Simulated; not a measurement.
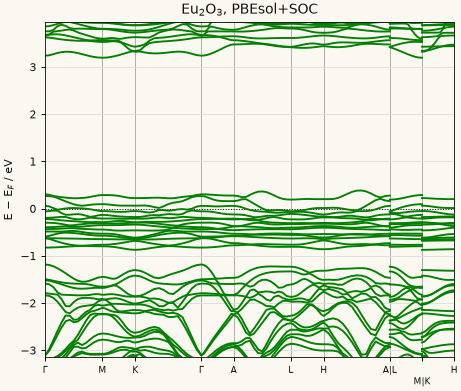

Band structure. Energies are counted from the Fermi level.

**Which Bravais lattice do the labels of the path belong to?**

A hexagonal (primitive) lattice: the path Γ–M–K–Γ–A–L–H–A|L–M|K–H runs through the special points of its Brillouin zone.

Structure: Eu2O3, space group P-3m1 (No. 164), 5 atoms in the cell; a = 3.788 Å, c = 5.821 Å (hexagonal axes).

PBEsol, built-in PAW, non-collinear spin, ferromagnetic start, spin-orbit coupling, 8×8×5 k mesh, 420 eV cutoff, Fermi-Dirac smearing of 0.05 eV.

**Is there a gap at the Fermi level?**

A metal: bands cross the Fermi level along this path.

**Which levels at A lie nearest to the Fermi level?**

At A the nearest levels lie 0.12 eV below and 0.06 eV above the Fermi level.

Without U or exact exchange the open f shell lies at the Fermi level, which spoils levels, moments and volumes. The magnetic state is the one that this start led to; another may lie lower. The run is magnetic, so time reversal doesn't pair the spinor levels. The PAW data sets were made with another functional. The cell is at −5 GPa in this functional. Most measured crystals of this composition in the Crystallography Open Database have another space group (No. 206). Bands are joined in order of energy, so crossings between the computed points show as kinks or gaps.

The PBEsol band structure with spin-orbit coupling behind this (5 atoms in its input) took 2.6 min of wall time on 2 threads of Arm Neoverse V1, with a peak memory of 0.97 GiB. Launch command: `dft run input.yaml --threads 2 --pin off --max-ram 5632MiB --backend cpu --events-out ev --progress --plain --runs-dir out`. The host was shared with other jobs. The program was a development build.
